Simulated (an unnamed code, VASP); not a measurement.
# Cross-check of AgBr between VASP and the unnamed code, part 2 of 2

Wanted: the spread between two codes on one cell, functional and k mesh.

VASP 6.6.1 and the unnamed code.

So far: Set-up; VASP: band structure, HSE06; the unnamed code: band structure, HSE06.

The database entry behind the starting cell differs from later determinations by our own check (about 0.6 % short of the room-temperature cell), so it need not match the best structure at ambient conditions.

### Step 4. Comparison

Known differences besides the PAW data sets themselves: exact exchange at q = 0 is treated differently, which shows on coarse meshes; VASP keeps PBE cores, the unnamed code makes them for the functional; the data sets hold 26 valence electrons in the unnamed code (default PAW (the set named soft_2) files) and 18 in VASP; the cutoff is 420 eV in the unnamed code and 350 eV in VASP; VASP takes a coarser grid for exact exchange (PRECFOCK = Fast). Total energies have different zeros and are not compared.

The two programs side by side:

| quantity | unnamed code | VASP | difference |
| --- | --- | --- | --- |
| gap over the path points (eV) | 2.053 | 2.024 | +0.029 |

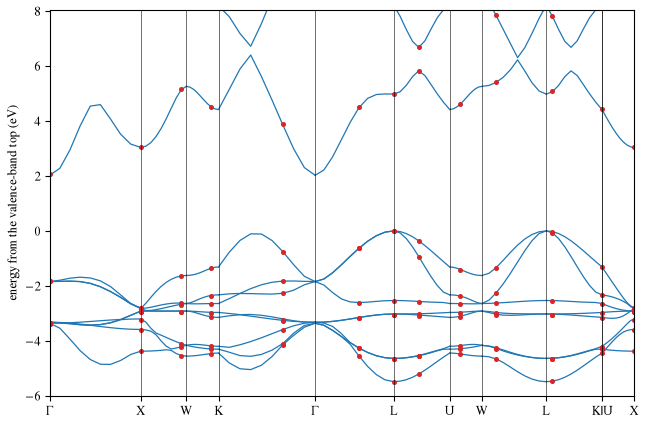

Bands from VASP (lines) and levels from the unnamed code (dots). Dots without a line are higher empty bands that the VASP plot leaves out.

Levels at points of the path, from each program's valence-band top (eV; 4 filled, then empty):

| k (reciprocal lattice) | unnamed code | VASP |
| --- | --- | --- |
| 0.000 0.000 0.000 | -3.35 -1.83 -1.83 -1.83 2.05 11.34 11.34 | -3.33 -1.84 -1.84 -1.84 2.02 11.32 11.32 |
| 0.500 0.000 0.500 | -2.94 -2.84 -2.81 -2.81 3.05 8.27 10.66 | -2.92 -2.82 -2.82 -2.82 3.04 8.27 10.65 |
| 0.500 0.222 0.722 | -2.94 -2.68 -2.64 -1.65 5.15 8.84 8.87 | -2.92 -2.67 -2.63 -1.64 5.14 8.82 8.86 |
| 0.403 0.347 0.750 | -2.99 -2.66 -2.36 -1.36 4.52 8.22 9.68 | -2.96 -2.65 -2.35 -1.36 4.51 8.21 9.67 |
| 0.125 0.125 0.250 | -3.23 -2.27 -1.82 -0.76 3.88 9.38 9.52 | -3.20 -2.27 -1.83 -0.76 3.85 9.37 9.51 |
| 0.278 0.278 0.278 | -3.18 -2.62 -0.63 -0.63 4.50 8.45 9.44 | -3.15 -2.61 -0.63 -0.63 4.48 8.45 9.43 |
| 0.500 0.500 0.500 | -3.05 -2.55 0.00 0.00 4.99 8.21 8.21 | -3.02 -2.53 0.00 0.00 4.98 8.20 8.20 |
| 0.556 0.389 0.556 | -3.04 -2.58 -0.94 -0.36 5.83 6.69 8.94 | -3.02 -2.57 -0.93 -0.36 5.82 6.68 8.93 |
| 0.583 0.250 0.667 | -2.98 -2.66 -2.39 -1.41 4.63 8.25 9.62 | -2.96 -2.65 -2.37 -1.40 4.62 8.24 9.62 |
| 0.500 0.306 0.694 | -2.99 -2.64 -2.27 -1.34 5.42 7.85 9.16 | -2.97 -2.62 -2.26 -1.34 5.40 7.83 9.15 |

Among the levels compared (up to four filled and three empty ones at each point), filled levels agree within 27 meV and empty ones within 29 meV.

### Step 5. The unnamed code: band structure, PBE0

Levels along a path test the potential and the projectors away from the mesh points.

input.yaml reads:

```yaml
crystal:
  lattice:
    - [0.0, 2.87015, 2.87015]
    - [2.87015, 0.0, 2.87015]
    - [2.87015, 2.87015, 0.0]
  atoms:
    - { symbol: Ag, position: [0.0, 0.0, 0.0] }
    - { symbol: Br, position: [0.5, 0.5, 0.5] }
hamiltonian:
  xc: pbe0
  pseudopotentials: { kind: paw }
kpoints:
  mp_grid: { grid: [4, 4, 4] }
  band_path:
    path:
      - [0.0, 0.0, 0.0]
      - [0.5, 0.0, 0.5]
      - [0.5, 0.22222, 0.72222]
      - [0.40278, 0.34722, 0.75]
      - [0.125, 0.125, 0.25]
      - [0.27778, 0.27778, 0.27778]
      - [0.5, 0.5, 0.5]
      - [0.55556, 0.38889, 0.55556]
      - [0.58333, 0.25, 0.66667]
      - [0.5, 0.30556, 0.69444]
      - [0.48611, 0.48611, 0.52778]
      - [0.625, 0.25, 0.625]
      - [0.5, 0.0, 0.5]
    npoints: 1
scf:
  occupations: { method: gaussian, width: 0.03 }
  n_extra_bands: 7
output:
  forces: true
  stress: true
  eigenvalues: true
```

The run is started by

```bash
$ dft run input.yaml --threads 4 --pin off --max-ram 9216MiB --backend cpu --events-out ev --progress --plain --runs-dir out
```

Numbers of over 12 decimals in the logs are rounded to 6 here.

What it wrote:

```text
[...]
Crystal: 2 atoms, lattice volume = 47.287 Å³
Basis set: ecut = 420 eV, 941 PW (Γ), exchange–correlation on 60×60×60 points (8 copies of the dense FFT grid, shifted against one another)
Bands: 20, of which v1, the nominal top of the filled ones, is band 13 counted from 1 (12 counted from 0)
Symmetry: 48 space group operations
[...]
k-points: 8 of 64
[...]
--- Band table (eV; the first three rows and the last of 8) ---
  k-point 0: bands = [... 9 lower, 3.5393, 5.0923, 5.0923, 5.0923, 9.6442, 18.9979, 18.9979, 18.9979, ... 3 higher]
  k-point 1: bands = [... 9 lower, 3.6868, 4.2856, 6.1508, 6.1508, 11.8725, 16.2768, 17.3836, 17.3836, ... 3 higher]
  k-point 2: bands = [... 9 lower, 3.8446, 4.3466, 6.9300, 6.9300, 12.5947, 15.8493, 15.8493, 16.1074, ... 3 higher]
  k-point 7: bands = [... 9 lower, 3.9499, 4.2456, 4.2456, 5.2828, 12.9191, 16.3235, 16.7003, 16.7003, ... 3 higher]
[key lines of the parts left out:]
Free energy (F): -10379.016935 eV
Fermi energy:    8.287452 eV
P = ⅓ Tr σ = 2.1610 GPa (21.610 kbar)
```

Run time: 14 s. Hardware: 4 threads of Arm Neoverse V2, shared host; peak memory 0.64 GiB; 48 s of CPU time.

### Step 6. VASP: band structure, PBE0

The same cell, functional, mesh and smearing now go to VASP, with its own data sets and cutoff.

INCAR reads:

```
SYSTEM = AgBr
PREC = Accurate
ENCUT = 350
EDIFF = 1E-06
NELM = 100
ISMEAR = 0
SIGMA = 0.03
LREAL = .FALSE.
ALGO = Normal
LHFCALC = .TRUE.
AEXX = 0.25
GGA = PE
LASPH = .TRUE.
NBANDS = 15
PRECFOCK = Fast
HFRCUT = -1
LORBIT = 11
LWAVE = .FALSE.
LCHARG = .FALSE.
KPAR = 4
```

POSCAR reads:

```
AgBr
1.0
    0.0000000000      2.8701500000      2.8701500000
    2.8701500000      0.0000000000      2.8701500000
    2.8701500000      2.8701500000      0.0000000000
Ag Br
1 1
Direct
    0.0000000000      0.0000000000      0.0000000000
    0.5000000000      0.5000000000      0.5000000000
```

KPOINTS reads:

```
Automatic mesh
0
Gamma
4 4 4
0 0 0
```

KPOINTS_OPT reads:

```
Line mode
10
Line-mode
Reciprocal
  0.00000000   0.00000000   0.00000000 GAMMA
  0.50000000   0.00000000   0.50000000 X

  0.50000000   0.00000000   0.50000000 X
  0.50000000   0.25000000   0.75000000 W

  0.50000000   0.25000000   0.75000000 W
  0.37500000   0.37500000   0.75000000 K

  0.37500000   0.37500000   0.75000000 K
  0.00000000   0.00000000   0.00000000 GAMMA

  0.00000000   0.00000000   0.00000000 GAMMA
  0.50000000   0.50000000   0.50000000 L

  0.50000000   0.50000000   0.50000000 L
  0.62500000   0.25000000   0.62500000 U

  0.62500000   0.25000000   0.62500000 U
  0.50000000   0.25000000   0.75000000 W

  0.50000000   0.25000000   0.75000000 W
  0.50000000   0.50000000   0.50000000 L

  0.50000000   0.50000000   0.50000000 L
  0.37500000   0.37500000   0.75000000 K

  0.62500000   0.25000000   0.62500000 U
  0.50000000   0.00000000   0.50000000 X
```

Potentials, in the order of the species: Ag and Br (PBE family, release 64).

The run is started by

```bash
$ mpirun -np 4 vasp_std
```

What it wrote:

```text
[banner, memory and clock lines left out]
running    4 mpi-ranks, on    1 nodes
[...]
LDA part: xc-table for (Slater+PW92), standard interpolation
 found WAVECAR, reading the header
 POSCAR, INCAR and KPOINTS ok, starting setup
[...]
HFRCUT set to (new)   8.973152
 reading WAVECAR
 the WAVECAR file was read successfully
 initial charge from wavefunction
 entering main loop
       N       E                     dE             d eps       ncg     rms          rms(c)
DAV:   1    -0.663387266268E+01   -0.66339E+01   -0.11421E+00   240   0.120E+01    0.267E+00
DAV:   2    -0.661675607277E+01    0.17117E-01   -0.12952E-01   247   0.471E+00    0.150E+00
DAV:   3    -0.661032274168E+01    0.64333E-02   -0.32216E-02   261   0.212E+00    0.886E-01
DAV:   4    -0.661009837826E+01    0.22436E-03   -0.26969E-03   240   0.446E-01    0.534E-01
DAV:   5    -0.660996362661E+01    0.13475E-03   -0.25003E-04   247   0.162E-01    0.313E-01
DAV:   6    -0.660994538527E+01    0.18241E-04   -0.96707E-05   261   0.783E-02    0.191E-01
DAV:   7    -0.660993801069E+01    0.73746E-05   -0.79991E-06   268   0.235E-02    0.114E-01
DAV:   8    -0.660993464781E+01    0.33629E-05   -0.22385E-06   268   0.137E-02    0.674E-02
DAV:   9    -0.660993382792E+01    0.81989E-06   -0.11348E-06   253   0.922E-03
   1 F= -.66099338E+01 E0= -.66099338E+01  d E =-.350476E-28
 Start KPOINTS_OPT (optional k-point list driver)
k-point batch [1-8\100]
       N       E                     dE             ncg
DAV:   1     0.553045235525E+03   -0.10235E+04      256
DAV:   2    -0.263061587706E+03   -0.81611E+03      254
DAV:   3    -0.298940993470E+03   -0.35879E+02      324
DAV:   4    -0.299323758939E+03   -0.38277E+00      317
DAV:   5    -0.299325553386E+03   -0.17944E-02      303
DAV:   6    -0.299325568264E+03   -0.14878E-04      289
DAV:   7    -0.299325568446E+03   -0.18243E-06      218
[...]
k-point batch [97-100\100]
       N       E                     dE             ncg
DAV:   1     0.232701705049E+04   -0.18353E+04      136
DAV:   2     0.193081543044E+04   -0.39620E+03      127
DAV:   3     0.191543006854E+04   -0.15385E+02      141
DAV:   4     0.191527158177E+04   -0.15849E+00      155
DAV:   5     0.191527052323E+04   -0.10585E-02      155
DAV:   6     0.191527051501E+04   -0.82161E-05      148
DAV:   7     0.191527051491E+04   -0.98865E-07      102
```

From OUTCAR (step 6):

```text
 POSITION                                       TOTAL-FORCE (eV/Angst)
 -----------------------------------------------------------------------------------
      0.00000      0.00000      0.00000        -0.000000     -0.000000      0.000000
      2.87015      2.87015      2.87015         0.000000      0.000000     -0.000000
 -----------------------------------------------------------------------------------
    total drift:                               -0.000000      0.000000      0.000000

  FREE ENERGIE OF THE ION-ELECTRON SYSTEM (eV)
  ---------------------------------------------------
  free  energy   TOTEN  =        -6.6099338279 eV

  energy  without entropy=       -6.6099338279  energy(sigma->0) =       -6.60993383

[... 2 parts as in an earlier step ...]

[... 1 further part left out ...]
[key lines of the parts left out:]
E-fermi :   2.5658
```

### Step 7. Comparison

Compared:

| quantity | unnamed code | VASP | difference |
| --- | --- | --- | --- |
| gap over the path points (eV) | 2.714 | 2.704 | +0.010 |

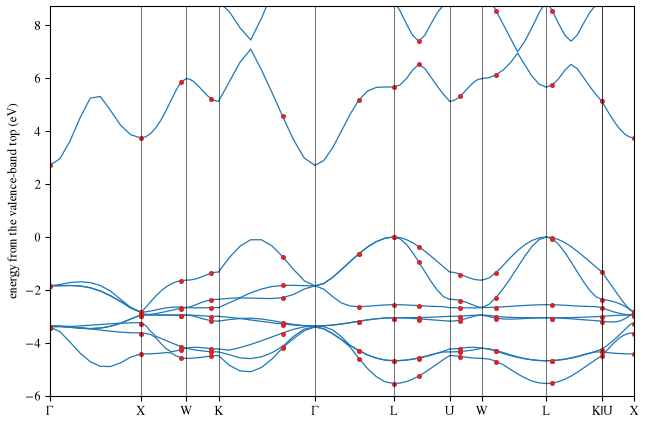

Bands from VASP (lines) and levels from the unnamed code (dots). Dots without a line are higher empty bands that the VASP plot leaves out.

Levels at points of the path, from each program's valence-band top (eV; 4 filled, then empty):

| k (reciprocal lattice) | unnamed code | VASP |
| --- | --- | --- |
| 0.000 0.000 0.000 | -3.39 -1.84 -1.84 -1.84 2.71 12.07 12.07 | -3.36 -1.85 -1.85 -1.85 2.70 12.06 12.06 |
| 0.500 0.000 0.500 | -2.98 -2.88 -2.83 -2.83 3.74 8.97 11.37 | -2.95 -2.85 -2.84 -2.84 3.74 8.98 11.38 |
| 0.500 0.222 0.722 | -2.98 -2.71 -2.67 -1.66 5.87 9.55 9.57 | -2.95 -2.69 -2.65 -1.65 5.86 9.54 9.57 |
| 0.403 0.347 0.750 | -3.03 -2.69 -2.39 -1.37 5.23 8.93 10.39 | -2.99 -2.67 -2.38 -1.37 5.22 8.93 10.39 |
| 0.125 0.125 0.250 | -3.27 -2.30 -1.83 -0.75 4.56 10.08 10.24 | -3.23 -2.29 -1.83 -0.75 4.54 10.08 10.24 |
| 0.278 0.278 0.278 | -3.22 -2.65 -0.64 -0.64 5.19 9.17 10.16 | -3.18 -2.63 -0.63 -0.63 5.17 9.17 10.15 |
| 0.500 0.500 0.500 | -3.08 -2.58 0.00 0.00 5.67 8.92 8.92 | -3.05 -2.56 0.00 0.00 5.66 8.92 8.92 |
| 0.556 0.389 0.556 | -3.08 -2.62 -0.95 -0.37 6.53 7.41 9.66 | -3.04 -2.59 -0.94 -0.36 6.52 7.40 9.65 |
| 0.583 0.250 0.667 | -3.02 -2.69 -2.42 -1.42 5.34 8.96 10.34 | -2.99 -2.67 -2.40 -1.41 5.33 8.96 10.33 |
| 0.500 0.306 0.694 | -3.03 -2.67 -2.30 -1.35 6.13 8.55 9.87 | -3.00 -2.65 -2.28 -1.34 6.13 8.54 9.87 |

Among the levels compared (up to four filled and three empty ones at each point), filled levels agree within 33 meV and empty ones within 22 meV.

### Step 8. What came out

```json
{"difference in gap over the path points (band structure, HSE06)": "0.029 eV", "difference in gap over the path points (band structure, PBE0)": "0.0097 eV"}
```

The difference in gap over the path points is 0.029 eV (band structure, HSE06), within the 0.08 eV picked in this series as the mark of a large difference. Differences of this kind measure data sets and numerical settings, not the functional's error against experiment.

[Lines on the potential files, build, host, timing and source positions are cut from VASP's logs without a mark.]

[Logs are printed without paths, hosts, clocks, repeated set-up lines and the standing remarks that a program may print on its own settings, such as how far it seeks lower states.]

[Hosts, paths, dates, database ids (printed as entryN), source tags and the programs' standing remarks are cut or masked in the printed files.]
